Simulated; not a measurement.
# Dimethyl sulfoxide (C2H6OS): a spread of methods and bases

How do the results and run time of dimethyl sulfoxide (C2H6OS) respond when the settings are drawn wide?

Method: the settings change from run to run; program: unnamed code, Gaussian basis.

### 1 The relaxed structure

The structure was relaxed beforehand with PBE0-D4 in a triple-zeta def2 set.

10 atoms, charge 0, spin multiplicity 1.

Atoms are counted from 1 here; the program's logs count them from 0.

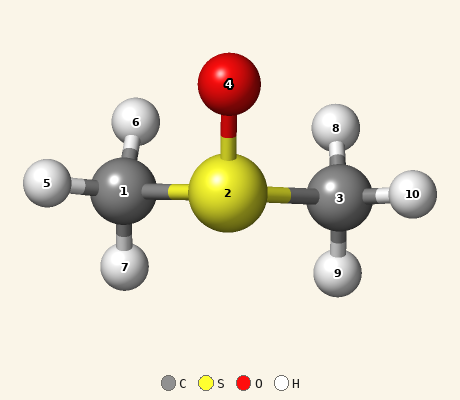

The geometry (carbon grey, sulfur yellow, oxygen red, hydrogen white); atoms are numbered from 1 in the order of the file.

### 2 B3LYP5/def2-TZVP

Set apart from the defaults: multiplicity 3.

in.yaml reads:

```yaml
crystal:
  periodic: [false, false, false]
  atoms:
    - {symbol: C, position_ang: [-0.530252, 1.019855, -0.710073]}
    - {symbol: S, position_ang: [0.381597, -0.527242, -0.813234]}
    - {symbol: C, position_ang: [0.692755, -0.693378, 0.950616]}
    - {symbol: O, position_ang: [-0.599300, -1.576923, -1.173639]}
    - {symbol: H, position_ang: [-0.864462, 1.254905, -1.720451]}
    - {symbol: H, position_ang: [-1.393316, 0.883025, -0.056093]}
    - {symbol: H, position_ang: [0.122321, 1.813715, -0.342473]}
    - {symbol: H, position_ang: [-0.260533, -0.704493, 1.482032]}
    - {symbol: H, position_ang: [1.328336, 0.123921, 1.295945]}
    - {symbol: H, position_ang: [1.206053, -1.644583, 1.090369]}
basis:
  gaussian: {orbitals: def2-TZVP}
magnetization: {spin_polarized: true, initial_magnetization: 2}
hamiltonian: {xc: {name: B3LYP5}}
```

On the command line:

```console
$ dft run in.yaml --threads 4 --pin off --events-out ev --progress --plain --max-ram 10444MiB
```

Standard output:

```text
Functional definition: B3LYP5
  name "B3LYP5"
  cite "Stephens, Devlin, Chabalowski & Frisch, J. Phys. Chem. 98, 11623 (1994) doi:10.1021/j100096a001"
  cite "Becke, Phys. Rev. A 38, 3098 (1988) doi:10.1103/PhysRevA.38.3098"
  cite "Lee, Yang & Parr, Phys. Rev. B 37, 785 (1988) doi:10.1103/PhysRevB.37.785"
  cite "Vosko, Wilk & Nusair, Can. J. Phys. 58, 1200 (1980) doi:10.1139/p80-159"
  parameter a0 = 0.2
  parameter ax = 0.72
  parameter ac = 0.81
  exchange = (1 - a0 - ax)*slater_x + ax*b88_x + a0*exact_x
  correlation = (1 - ac)*vwn5_c + ac*lyp_c
1046 factors; their error is unknown
mean field evaluation 1: about -15034.7258 eV, gradient 5.4e1 eV
mean field evaluation 2: about -15019.1292 eV, gradient 8.2e1 eV
mean field evaluation 4: about -15046.5388 eV, gradient 5.8e0 eV
mean field evaluation 8: about -15046.6790 eV, gradient 2.2e-1 eV
mean field evaluation 16: about -15046.6872 eV, gradient 1.3e-3 eV
mean field evaluation 32: about -15046.8561 eV, gradient 5.3e-4 eV
mean field -15046.85605150 eV, -552.9617607674 hartree, gradient 8.0e-6 eV, S^2 2.006033; 5 other end points of the search recorded, 0 dependent functions left out
reference -15046.85629988 eV, -552.9617698951 hartree; 22, 20 occupied and 144, 146 virtual orbitals, 1046 factors
Total energy: -15046.85629988 eV, -552.9617698951 hartree
```

Wall time 10 s (4 threads of Arm Neoverse V1, shared host); peak memory 0.6 GiB.

⟨S²⟩ 2.006.

### 3 B3LYP5/cc-pVTZ

in.yaml, as its differences from that of step 2:

```diff
@@ -14,4 +14,3 @@
 basis:
-  gaussian: {orbitals: def2-TZVP}
-magnetization: {spin_polarized: true, initial_magnetization: 2}
+  gaussian: {orbitals: cc-pVTZ}
 hamiltonian: {xc: {name: B3LYP5}}
```

Launched as before.

Standard output, cut to the lines that bear on the results:

```text
Functional definition: B3LYP5
  name "B3LYP5"
  cite "Stephens, Devlin, Chabalowski & Frisch, J. Phys. Chem. 98, 11623 (1994) doi:10.1021/j100096a001"
  cite "Becke, Phys. Rev. A 38, 3098 (1988) doi:10.1103/PhysRevA.38.3098"
  cite "Lee, Yang & Parr, Phys. Rev. B 37, 785 (1988) doi:10.1103/PhysRevB.37.785"
  cite "Vosko, Wilk & Nusair, Can. J. Phys. 58, 1200 (1980) doi:10.1139/p80-159"
[...]
1139 factors; their error is unknown
[...]
mean field -15051.76769832 eV, -553.1422604585 hartree, gradient 5.0e-5 eV, S^2 0.000000; 0 other end points of the search recorded, 0 dependent functions left out
reference -15051.76793555 eV, -553.1422691767 hartree; 21, 21 occupied and 187, 187 virtual orbitals, 1139 factors
Total energy: -15051.76793555 eV, -553.1422691767 hartree
```

Run time: 1.5 s. Hardware: 4 threads of Arm Neoverse V1, shared host; peak memory 0.34 GiB.

### 4 B3LYP/def2-mTZVP

Set apart from the defaults: a point charge of 0.50 e beside it, D4 dispersion, high accuracy.

in.yaml, as its differences from that of step 3:

```diff
@@ -14,3 +14,5 @@
 basis:
-  gaussian: {orbitals: cc-pVTZ}
-hamiltonian: {xc: {name: B3LYP5}}
+  gaussian: {orbitals: def2-mTZVP, point_charges: [{charge: 0.50, position_ang: [5.859, 0.003, -0.016]}]}
+hamiltonian: {xc: {name: B3LYP}, dispersion: d4}
+accuracy: high
+output: {forces: true}
```

Launched as before.

Standard output, cut to the lines that bear on the results:

```text
Functional definition: B3LYP
  name "B3LYP"
  cite "Stephens, Devlin, Chabalowski & Frisch, J. Phys. Chem. 98, 11623 (1994) doi:10.1021/j100096a001"
  cite "Becke, Phys. Rev. A 38, 3098 (1988) doi:10.1103/PhysRevA.38.3098"
  cite "Lee, Yang & Parr, Phys. Rev. B 37, 785 (1988) doi:10.1103/PhysRevB.37.785"
  cite "Vosko, Wilk & Nusair, Can. J. Phys. 58, 1200 (1980) doi:10.1139/p80-159"
[...]
2128 factors; integrals over basis functions are off by at most 4.1e-9 eV
[...]
mean field -15055.08943758 eV, -553.2643321249 hartree, gradient 2.3e-8 eV, S^2 0.000000; 0 other end points of the search recorded, 0 dependent functions left out
[...]
reference -15055.08947927 eV, -553.2643336569 hartree; 21, 21 occupied and 81, 81 virtual orbitals, 2128 factors
Total energy: -15055.38981104 eV, -553.2753706460 hartree
Atom 0 at    -0.530252     1.019855    -0.710073 Å, force    -0.316846     0.588160    -0.015429 eV/Å
Atom 1 at     0.381597    -0.527242    -0.813234 Å, force     1.570817     0.948368    -0.293020 eV/Å
Atom 2 at     0.692755    -0.693378     0.950616 Å, force     0.154432    -0.106619     0.668651 eV/Å
Atom 3 at    -0.599300    -1.576923    -1.173639 Å, force    -1.351482    -1.534712    -0.535958 eV/Å
Atom 4 at    -0.864462     1.254905    -1.720451 Å, force    -0.020632     0.036399     0.074062 eV/Å
Atom 5 at    -1.393316     0.883025    -0.056093 Å, force     0.027212     0.049199    -0.051908 eV/Å
Atom 6 at     0.122321     1.813715    -0.342473 Å, force    -0.077534     0.036199    -0.011986 eV/Å
Atom 7 at    -0.260533    -0.704493     1.482032 Å, force     0.089430    -0.015738     0.034967 eV/Å
Atom 8 at     1.328336     0.123921     1.295945 Å, force    -0.036949    -0.012467     0.078929 eV/Å
Atom 9 at     1.206053    -1.644583     1.090369 Å, force    -0.051371     0.022851     0.068075 eV/Å
Dipole moment:     0.199260     0.635771     0.430960 e Å
```

It took 3.5 s on 4 threads of Arm Neoverse V1, shared host; peak memory 0.37 GiB.

Largest force 2.114 eV/Å, dipole 3.81 D.

### 5 wB97X-V/aug-cc-pVTZ

in.yaml, as its differences from that of step 4:

```diff
@@ -14,5 +14,4 @@
 basis:
-  gaussian: {orbitals: def2-mTZVP, point_charges: [{charge: 0.50, position_ang: [5.859, 0.003, -0.016]}]}
-hamiltonian: {xc: {name: B3LYP}, dispersion: d4}
-accuracy: high
+  gaussian: {orbitals: aug-cc-pVTZ}
+hamiltonian: {xc: {name: wB97X-V}}
 output: {forces: true}
```

Same command.

Standard output, cut to the lines that bear on the results:

```text
Functional definition: wB97X-V
  name "wB97X-V"
  cite "Mardirossian & Head-Gordon, Phys. Chem. Chem. Phys. 16, 9904 (2014) doi:10.1039/C3CP54374A"
  cite "Becke, J. Chem. Phys. 107, 8554 (1997) doi:10.1063/1.475007"
  cite "Vydrov & Van Voorhis, J. Chem. Phys. 133, 244103 (2010) doi:10.1063/1.3521275"
[...]
      + integral(e_c_pw_opposite_spin*poly(b97_u_opposite, cos0, cos1)) + vv10(b, c)
1343 factors; their error is unknown
480 factors; integrals over basis functions are off by at most 1.8e-5 eV
[...]
mean field -15052.56908161 eV, -553.1717107515 hartree, gradient 5.8e-5 eV, S^2 0.000000; 0 other end points of the search recorded, 0 dependent functions left out
[...]
reference -15052.56907865 eV, -553.1717106426 hartree; 21, 21 occupied and 305, 305 virtual orbitals, 1343 factors
Total energy: -15052.56907865 eV, -553.1717106426 hartree
Atom 0 at    -0.530252     1.019855    -0.710073 Å, force    -0.088178     0.106850    -0.045895 eV/Å
Atom 1 at     0.381597    -0.527242    -0.813234 Å, force     0.662170     0.580565     0.111435 eV/Å
Atom 2 at     0.692755    -0.693378     0.950616 Å, force     0.036937    -0.067831     0.123677 eV/Å
Atom 3 at    -0.599300    -1.576923    -1.173639 Å, force    -0.610359    -0.626462    -0.197027 eV/Å
Atom 4 at    -0.864462     1.254905    -1.720451 Å, force    -0.010116     0.014247    -0.005848 eV/Å
Atom 5 at    -1.393316     0.883025    -0.056093 Å, force    -0.001828    -0.013223     0.005102 eV/Å
Atom 6 at     0.122321     1.813715    -0.342473 Å, force     0.015844    -0.003419     0.010210 eV/Å
Atom 7 at    -0.260533    -0.704493     1.482032 Å, force    -0.011680     0.000672    -0.008058 eV/Å
Atom 8 at     1.328336     0.123921     1.295945 Å, force     0.001488     0.016683    -0.009190 eV/Å
Atom 9 at     1.206053    -1.644583     1.090369 Å, force     0.005722    -0.008081     0.015594 eV/Å
Dipole moment:     0.283110     0.666210     0.478737 e Å
```

Wall time 13 s (4 threads of Arm Neoverse V1, shared host); peak memory 1.4 GiB.

Largest force 0.897 eV/Å, dipole 4.17 D.

### 6 r2SCAN0/def2-TZVP

Options: unrestricted orbitals, atoms shaken by 0.15 Å, density fitting with cc-pVTZ-jkfit.

in.yaml reads:

```yaml
crystal:
  periodic: [false, false, false]
  atoms:
    - {symbol: C, position_ang: [-0.545064, 1.156882, -0.727961]}
    - {symbol: S, position_ang: [0.272566, -0.525342, -0.738591]}
    - {symbol: C, position_ang: [0.589753, -0.787116, 1.120748]}
    - {symbol: O, position_ang: [-0.556256, -1.672347, -1.215565]}
    - {symbol: H, position_ang: [-0.603181, 1.304725, -1.586504]}
    - {symbol: H, position_ang: [-1.411196, 0.887106, 0.285234]}
    - {symbol: H, position_ang: [0.067025, 1.836543, -0.147139]}
    - {symbol: H, position_ang: [-0.409491, -0.684893, 1.578361]}
    - {symbol: H, position_ang: [1.119303, 0.249159, 1.275545]}
    - {symbol: H, position_ang: [1.163210, -1.534494, 1.126257]}
basis:
  gaussian: {orbitals: def2-TZVP, fitting: {mean_field: cc-pVTZ-jkfit}}
magnetization: {spin_polarized: true, initial_magnetization: 0}
hamiltonian: {xc: {name: r2SCAN0}}
```

The command is unchanged.

Standard output, cut to the lines that bear on the results:

```text
Functional definition: r2SCAN0
  name "r2SCAN0"
  cite "Bursch, Neugebauer, Ehlert & Grimme, J. Chem. Phys. 156, 134105 (2022) doi:10.1063/5.0086040"
  cite "Furness, Kaplan, Ning, Perdew & Sun, J. Phys. Chem. Lett. 11, 8208 (2020) doi:10.1021/acs.jpclett.0c02405"
  cite "Furness, Kaplan, Ning, Perdew & Sun, J. Phys. Chem. Lett. 11, 9248 (2020) doi:10.1021/acs.jpclett.0c03077"
  parent r2scan
[...]
538 factors; integrals over basis functions are off by at most 7.1e-1 eV
[...]
mean field -15048.20321753 eV, -553.0112682059 hartree, gradient 6.5e-5 eV, S^2 0.000000; 0 other end points of the search recorded, 0 dependent functions left out
reference -15048.20322673 eV, -553.0112685440 hartree; 21, 21 occupied and 145, 145 virtual orbitals, 538 factors
Total energy: -15048.20322673 eV, -553.0112685440 hartree
```

Run time: 3.4 s. Hardware: 4 threads of Arm Neoverse V1, shared host; peak memory 0.33 GiB.

⟨S²⟩ 0.000.

(Continued in part 2 of 2.)
